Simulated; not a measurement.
# Electron bands of GdTiSi by spin

GdTiSi in the tetragonal space group P4/nmm; a = 4.046 Å and c = 7.640 Å. Computed with r²SCAN (a plane-wave cutoff of 500 eV and 8 × 8 × 6 k-points). The cell of 6 atoms carries a moment of 13.29 μB. Zero is the Fermi level, the same for both spins.

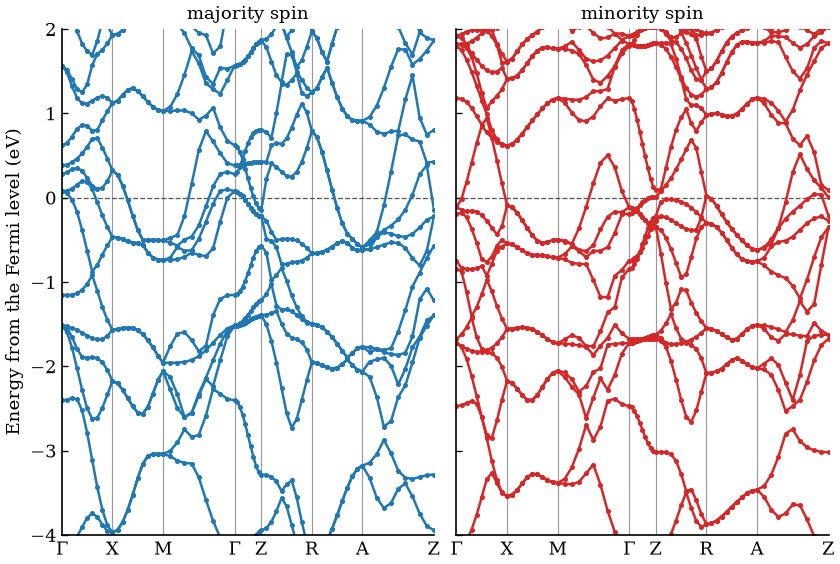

Four majority bands cross the Fermi level. Two minority bands cross the Fermi level. The bands are those of this one magnetic state; whether another order of the moments lies lower isn't tested here.

Run time: 1.8 min on 4 threads of Arm Neoverse V2, shared host (SCF, bands and DOS, r2SCAN, spin-polarised, GdTiSi, 6 atoms, k-mesh 8×8×6, cutoff 500 eV, dense mesh 14×14×8).
